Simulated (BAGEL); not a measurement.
**C2H5F (SMILES CCF) at PBE0/aug-cc-pVDZ (density fitting with qzvpp-jkfit)**

What is the energy change on altering one bond length of C2H5F at PBE0/aug-cc-pVDZ (density fitting with qzvpp-jkfit)? 

The calculation is run with BAGEL 1.2.2.

15 further runs of the same task are left out: 15 set aside as unsound or not needed.

**What was measured.**

From NIST CCCBDB, for the gas: dipole moment 1.96 D.

The results are compared with them further down.

## (1) The system as given

C2H5F has 8 atoms, charge 0, and is taken as a singlet. SMILES: `CCF`. Geometry: relaxed at PBE0-D4/def2-TZVP.

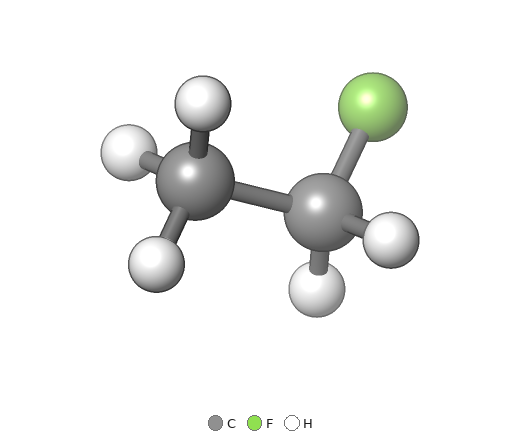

Viewed from a chosen angle; carbon grey, fluorine green, hydrogen white.

## (2) A single-point energy at PBE0/aug-cc-pVDZ (density fitting with qzvpp-jkfit)

File calc.json:

```json
{ "bagel": [

{
  "title": "molecule",
  "basis": "aug-cc-pvdz.json",
  "df_basis": "qzvpp-jkfit",
  "angstrom": "true",
  "geometry": [
    { "atom": "C", "xyz": [   -0.431700,    0.566900,   -0.264600 ] },
    { "atom": "C", "xyz": [    0.378400,   -0.599100,    0.230500 ] },
    { "atom": "F", "xyz": [    1.663300,   -0.186400,    0.546500 ] },
    { "atom": "H", "xyz": [   -1.443900,    0.237400,   -0.512600 ] },
    { "atom": "H", "xyz": [    0.018600,    0.998500,   -1.160400 ] },
    { "atom": "H", "xyz": [   -0.500300,    1.343000,    0.499800 ] },
    { "atom": "H", "xyz": [    0.464000,   -1.381500,   -0.529800 ] },
    { "atom": "H", "xyz": [   -0.056300,   -1.036000,    1.134800 ] }
  ]
},
{ "title": "ks", "xc_func": "pbe0" },
{ "title": "print", "file": "orbitals.molden", "orbitals": "true" }

]}
```

The basis set aug-cc-pVDZ is read from a file made from the Basis Set Exchange's data (not shown).

Launch:

```console
BAGEL_NUM_THREADS=1 BAGEL calc.json > calc.out
```

Standard output:

```text
* using 1 threads per process

  ===============================================================
  ===============================================================

  *** Geometry ***

  { "atom" : "C", "xyz" : [     -0.815795,      1.071286,     -0.500022 ] },
  { "atom" : "C", "xyz" : [      0.715072,     -1.132135,      0.435582 ] },
  { "atom" : "F", "xyz" : [      3.143181,     -0.352245,      1.032735 ] },
  { "atom" : "H", "xyz" : [     -2.728576,      0.448621,     -0.968674 ] },
  { "atom" : "H", "xyz" : [      0.035149,      1.886892,     -2.192838 ] },
  { "atom" : "H", "xyz" : [     -0.945430,      2.537902,      0.944485 ] },
  { "atom" : "H", "xyz" : [      0.876833,     -2.610657,     -1.001177 ] },
  { "atom" : "H", "xyz" : [     -0.106392,     -1.957756,      2.144461 ] },

  Number of auxiliary basis functions:      317

  Since a DF basis is specified, we compute 2- and 3-index integrals:
    o Being stored without compression. Storage requirement is 0.033 GB

  Number of basis functions:      114
  Number of electrons      :       26

    * METHOD: MOLECULE                             0.14

  *** Kohn-Sham DFT ***

    * Removing 13974 points whose weight is below 1.00e-10
    * Grid points: 105274

  === Nuclear Repulsion ===
    79.4159691191

       - DIIS with orbital gradients will be used.

  === KS iteration (pbe0 / aug-cc-pvdz.json) ===
      0       -155.36762411          0.08867987           0.40
      1       -130.11010639          0.13205070           0.49
      2       -143.96512996          0.14447727           0.48
      3       -175.60702740          0.06806356           0.46
      4       -176.54493277          0.07256682           0.53
      5       -177.63280598          0.05128478           0.49
      6       -178.06729256          0.04349443           0.48
      7       -178.79710422          0.01517246           0.49
      8       -178.87871408          0.00412002           0.49
      9       -178.88678921          0.00088860           0.44
     10       -178.88727926          0.00021263           0.39
     11       -178.88730947          0.00003344           0.49
     12       -178.88731011          0.00001081           0.50
     13       -178.88731017          0.00000278           0.50
     14       -178.88731017          0.00000050           0.54
     15       -178.88731017          0.00000014           0.43
     16       -178.88731017          0.00000008           0.37
     17       -178.88731017          0.00000002           0.40
     18       -178.88731017          0.00000001           0.36
    * SCF iteration converged.

    * Permanent dipole moment:
           (    0.716105,     0.142775,     0.194203) a.u.

    * METHOD: KS                                   9.33

    * METHOD: PRINT                                0.01

  ===============================================================
```

Wall time 9.9 s (1 thread of Intel Xeon 6975P-C (Granite Rapids), shared host); peak memory 0.53 GiB.

## (3) The distorted shape

File job.json:

```json
{ "bagel" : [

{
  "title" : "molecule",
  "basis" : "aug-cc-pvdz.json",
  "df_basis" : "qzvpp-jkfit",
  "angstrom" : true,
  "geometry" : [
    { "atom" : "C", "xyz" : [   -0.656833,    0.351117,    0.183265 ] },
    { "atom" : "C", "xyz" : [    0.153267,   -0.814883,    0.678365 ] },
    { "atom" : "F", "xyz" : [    1.438167,   -0.402183,    0.994365 ] },
    { "atom" : "H", "xyz" : [   -1.669033,    0.021617,   -0.064735 ] },
    { "atom" : "H", "xyz" : [    0.018600,    0.998500,   -1.160400 ] },
    { "atom" : "H", "xyz" : [   -0.725433,    1.127217,    0.947665 ] },
    { "atom" : "H", "xyz" : [    0.238867,   -1.597283,   -0.081935 ] },
    { "atom" : "H", "xyz" : [   -0.281433,   -1.251783,    1.582665 ] }
  ]
},
{ "title" : "ks", "xc_func" : "pbe0", "charge" : 0 },
{ "title" : "print", "file" : "orbitals.molden", "orbitals" : true }

]}
```

The basis set aug-cc-pVDZ is read from a file made from the Basis Set Exchange's data (not shown).

Launch:

```console
BAGEL_NUM_THREADS=1 BAGEL job.json > job.out
```

Standard output:

```text
* using 1 threads per process

  ===============================================================
  ===============================================================

  *** Geometry ***

  { "atom" : "C", "xyz" : [     -1.241234,      0.663515,      0.346321 ] },
  { "atom" : "C", "xyz" : [      0.289633,     -1.539906,      1.281924 ] },
  { "atom" : "F", "xyz" : [      2.717742,     -0.760016,      1.879078 ] },
  { "atom" : "H", "xyz" : [     -3.154015,      0.040850,     -0.122331 ] },
  { "atom" : "H", "xyz" : [      0.035149,      1.886892,     -2.192838 ] },
  { "atom" : "H", "xyz" : [     -1.370870,      2.130131,      1.790827 ] },
  { "atom" : "H", "xyz" : [      0.451393,     -3.018427,     -0.154835 ] },
  { "atom" : "H", "xyz" : [     -0.531831,     -2.365527,      2.990803 ] },

  Number of auxiliary basis functions:      317

  Since a DF basis is specified, we compute 2- and 3-index integrals:
    o Being stored without compression. Storage requirement is 0.033 GB

  Number of basis functions:      114
  Number of electrons      :       26

    * METHOD: MOLECULE                             0.13

  *** Kohn-Sham DFT ***

    * Removing 13305 points whose weight is below 1.00e-10
    * Grid points: 105943

  === Nuclear Repulsion ===
    77.8494679285

       - DIIS with orbital gradients will be used.

  === KS iteration (pbe0 / aug-cc-pvdz.json) ===
      0       -155.42247113          0.08762782           0.64
      1       -130.32742340          0.11857248           0.60
      2       -144.73591133          0.14228010           0.36
      3       -172.88149280          0.08482925           0.59
      4       -175.18453762          0.07032123           0.57
      5       -176.59668309          0.05868720           0.51
      6       -176.19274678          0.06389918           0.58
      7       -161.66407937          0.14905650           0.34
      8       -178.74797629          0.01173936           0.35
      9       -178.76207205          0.01021605           0.34
     10       -178.81082344          0.00180263           0.34
     11       -178.81242651          0.00069772           0.34
     12       -178.81268028          0.00019008           0.34
     13       -178.81269721          0.00005372           0.37
     14       -178.81269904          0.00001056           0.35
     15       -178.81269910          0.00000420           0.35
     16       -178.81269911          0.00000042           0.35
     17       -178.81269911          0.00000017           0.35
     18       -178.81269911          0.00000012           0.40
     19       -178.81269911          0.00000003           0.39
     20       -178.81269911          0.00000001           0.34
    * SCF iteration converged.

    * Permanent dipole moment:
           (    0.764118,     0.260343,     0.012774) a.u.

    * METHOD: KS                                   9.44

    * METHOD: PRINT                                0.01

  ===============================================================
```

Wall time 10 s (1 thread of Intel Xeon 6975P-C (Granite Rapids), shared host); peak memory 0.53 GiB.

## (4) What came out

Level: PBE0/aug-cc-pVDZ (density fitting with qzvpp-jkfit).

| quantity | value |
| --- | --- |
| first shape: total energy | -178.88731 Eh |
| first shape: dipole moment | 1.92 D |
| first shape: HOMO energy | -9.38 eV |
| first shape: LUMO energy | 0.00 eV |
| first shape: HOMO–LUMO gap | 9.38 eV |
| distorted shape: total energy | -178.81270 Eh |
| distorted shape: dipole moment | 2.05 D |
| distorted shape: HOMO energy | -8.76 eV |
| distorted shape: LUMO energy | -0.66 eV |
| distorted shape: HOMO–LUMO gap | 8.11 eV |
| energy change with the C1–H5 bond stretched from 1.092 to 1.637 Å | 2.030 eV |

**Reading.** With the C1–H5 bond stretched from 1.092 to 1.637 Å the energy rises by 2.03 eV (196 kJ/mol). The first shape isn't relaxed at this level, so the change isn't measured from a minimum. Experiment gives 1.96 D for the dipole moment (NIST CCCBDB), so the computed value is 0.04 D (2.0 %) too low.
